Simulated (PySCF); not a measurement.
# B3LYP/STO-6G run of SiHF (SMILES F[SiH])

Aim: the vertical ionisation energy of SiHF at B3LYP/STO-6G, from 2 runs. Input form: a Python script.

The results are computed with PySCF 2.14.0.

9 further runs of the same task are left out: 9 set aside as unsound or not needed.

### 1 The molecule

SiHF has 3 atoms, charge 0, and is taken as a singlet. As SMILES, `F[SiH]`. The shape is that of a PBE0-D4/def2-TZVP optimisation.

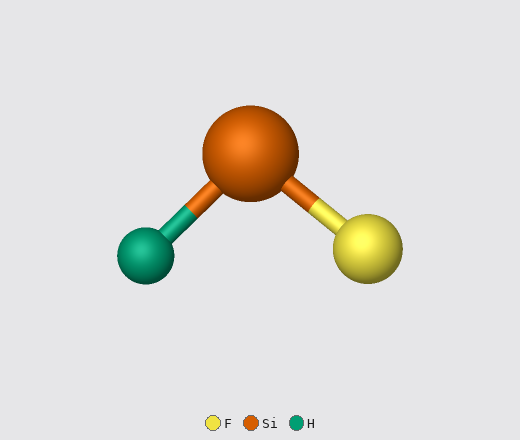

The structure, seen from a chosen angle (fluorine yellow, silicon orange, hydrogen teal).

### 2 A single-point energy at B3LYP/STO-6G

File geometry.xyz:

```xyz
3

F     -1.090200     0.024400    -0.602300
Si     0.186800     0.629400     0.173800
H      0.892400    -0.718600     0.415300
```

File input.py:

```python
from pyscf import gto, dft

mol = gto.M(
    atom='geometry.xyz',
    spin=0,
    max_memory=1860,
    verbose=4,
    charge=0,
    basis='sto-6g',
)

myscf = dft.RKS(mol, xc='b3lyp')
myscf.conv_tol = 1e-10
myscf.grids.level = 5
myscf.kernel()
if not myscf.converged:
    myscf = myscf.newton().run(myscf.mo_coeff, myscf.mo_occ)

e_tot = myscf.e_tot
print('E(%s) = %.9f' % ('B3LYP', e_tot))
```

On the command line:

```
$ OMP_NUM_THREADS=1 python input.py
```

Standard output:

```text
PySCF version 2.14.0

[INPUT] num. atoms = 3
[INPUT] num. electrons = 24
[INPUT] charge = 0
[INPUT] spin (= nelec alpha-beta = 2S) = 0
[INPUT] symmetry False subgroup None
[INPUT] Mole.unit = angstrom
[INPUT] Symbol           X                Y                Z      unit          X                Y                Z       unit  Magmom
[INPUT]  1 F     -1.090200000000   0.024400000000  -0.602300000000 AA   -2.060179421001   0.046109317439  -1.138182044826 Bohr   0.0
[INPUT]  2 Si     0.186800000000   0.629400000000   0.173800000000 AA    0.353000840069   1.189393622801   0.328434400449 Bohr   0.0
[INPUT]  3 H      0.892400000000  -0.718600000000   0.415300000000 AA    1.686391593562  -1.357957193112   0.784803259532 Bohr   0.0

nuclear repulsion = 48.1945753717565
number of shells = 9
number of NR pGTOs = 90
number of NR cGTOs = 15
basis = sto-6g
ecp = {}

******** <class 'pyscf.dft.rks.RKS'> ********
method = RKS
initial guess = minao
damping factor = 0
level_shift factor = 0
DIIS = <class 'pyscf.scf.diis.CDIIS'>
diis_start_cycle = 1
diis_space = 8
diis_damp = 0
SCF conv_tol = 1e-10
SCF conv_tol_grad = None
SCF max_cycles = 50
direct_scf = True
direct_scf_tol = 1e-13
XC library pyscf.dft.libxc version 7.0.0
    S. Lehtola, C. Steigemann, M. J.T. Oliveira, and M. A.L. Marques.,  SoftwareX 7, 1–5 (2018)
XC functionals = b3lyp
    P. J. Stephens, F. J. Devlin, C. F. Chabalowski, and M. J. Frisch.,  J. Phys. Chem. 98, 11623 (1994)
radial grids:
    Treutler-Ahlrichs [JCP 102, 346 (1995); DOI:10.1063/1.469408] (M4) radial grids

becke partition: Becke, JCP 88, 2547 (1988); DOI:10.1063/1.454033
pruning grids: <function nwchem_prune>
grids dens level: 5
symmetrized grids: False
atomic radii adjust function: <function treutler_atomic_radii_adjust>
small_rho_cutoff = 0
Set gradient conv threshold to 1e-05
Initial guess from minao.
tot grids = 110976
init E= -388.144209698791
  HOMO = -0.20636176940219  LUMO = -0.0338317102325728  gap/eV = 4.69478
cycle= 1 E= -388.219083554783  delta_E= -0.0749  |g|= 0.391  |ddm|=    2
  HOMO = 8.43497313808284e-05  LUMO = 0.088457886512376  gap/eV = 2.40477
cycle= 2 E= -387.616446369332  delta_E= 0.603  |g|= 1.53  |ddm|= 2.27
  HOMO = -0.104725382492246  LUMO = 0.0580674125982948  gap/eV = 4.42982
cycle= 3 E= -388.297376821979  delta_E= -0.681  |g|= 0.112  |ddm|= 1.51
  HOMO = -0.105812908902982  LUMO = 0.0687273210474791  gap/eV = 4.74948
cycle= 4 E= -388.302057886359  delta_E= -0.00468  |g|= 0.0188  |ddm|= 0.151
  HOMO = -0.106824133608579  LUMO = 0.0676043198045412  gap/eV = 4.74644
cycle= 5 E= -388.302213316074  delta_E= -0.000155  |g|= 0.00116  |ddm|= 0.0335
  HOMO = -0.106769339369693  LUMO = 0.0677988437896185  gap/eV = 4.75024
cycle= 6 E= -388.302213971183  delta_E= -6.55e-07  |g|= 0.000174  |ddm|= 0.00247
  HOMO = -0.106762564215799  LUMO = 0.0677969636927427  gap/eV = 4.75001
cycle= 7 E= -388.302213981805  delta_E= -1.06e-08  |g|= 4.82e-05  |ddm|= 0.000187
  HOMO = -0.106761292991936  LUMO = 0.0677957136704982  gap/eV = 4.74994
cycle= 8 E= -388.302213982704  delta_E= -8.99e-10  |g|= 2.71e-06  |ddm|= 6.78e-05
  HOMO = -0.106761222066459  LUMO = 0.0677956825256098  gap/eV = 4.74994
cycle= 9 E= -388.302213982707  delta_E= -2.96e-12  |g|= 4.52e-08  |ddm|= 3.86e-06
  HOMO = -0.10676122073692  LUMO = 0.0677956799533821  gap/eV = 4.74994
Extra cycle  E= -388.302213982707  delta_E= -1.14e-13  |g|= 7.62e-08  |ddm|= 1.78e-07
converged SCF energy = -388.302213982707
E(B3LYP) = -388.302213983
```

Wall time 3.6 s (1 thread of Arm Neoverse N1, shared host); peak memory 0.17 GiB.

### 3 The doublet cation, same level

File input.py:

```python
from pyscf import gto, dft

mol = gto.M(
    atom=[
    ('F', (-1.090200, 0.024400, -0.602300)),
    ('Si', (0.186800, 0.629400, 0.173800)),
    ('H', (0.892400, -0.718600, 0.415300)),
],
    max_memory=1860,
    basis='sto-6g',
    verbose=3,
    charge=1,
    spin=1,
)

mf = dft.UKS(mol)
mf.xc = 'b3lyp'
mf.grids.level = 5
mf.conv_tol = 1e-10
mf.kernel()
if not mf.converged:
    mf = mf.newton().run(mf.mo_coeff, mf.mo_occ)

e_final = mf.e_tot
print(f'total energy: {e_final:.8f} hartree')
```

On the command line:

```
$ OMP_NUM_THREADS=1 python input.py
```

Standard output:

```text
converged SCF energy = -388.054615740671  <S^2> = 0.75532327  2S+1 = 2.0053162
total energy: -388.05461574 hartree
```

Run time: 5.7 s. Hardware: 1 thread of Arm Neoverse N1, shared host; peak memory 0.18 GiB.

### 4 Results

At B3LYP/STO-6G:

| quantity | value |
| --- | --- |
| singlet SiHF: total energy | -388.30221 Eh |
| singlet SiHF: dipole moment | 0.30 D |
| singlet SiHF: HOMO energy | -2.91 eV |
| singlet SiHF: LUMO energy | 1.84 eV |
| singlet SiHF: HOMO–LUMO gap | 4.75 eV |
| doublet cation: total energy | -388.05462 Eh |
| doublet cation: HOMO energy (highest over α and β) | -13.84 eV |
| doublet cation: LUMO energy (lowest over α and β) | -10.50 eV |
| doublet cation: ⟨S²⟩ | 0.755 |
| vertical ionisation energy (to the doublet cation) | 6.737 eV |

The vertical ionisation energy comes to 6.74 eV (155 kcal/mol). The negative HOMO energy of the first species, 2.91 eV, lies 3.83 eV below that difference. In a minimal basis such a difference can be off by several eV, whatever the method. Mulliken charges (singlet SiHF) run from -0.23 on F1 to +0.45 on Si2; they depend strongly on the basis. Mulliken charges (doublet cation) run from -0.05 on F1 to +1.01 on Si2.
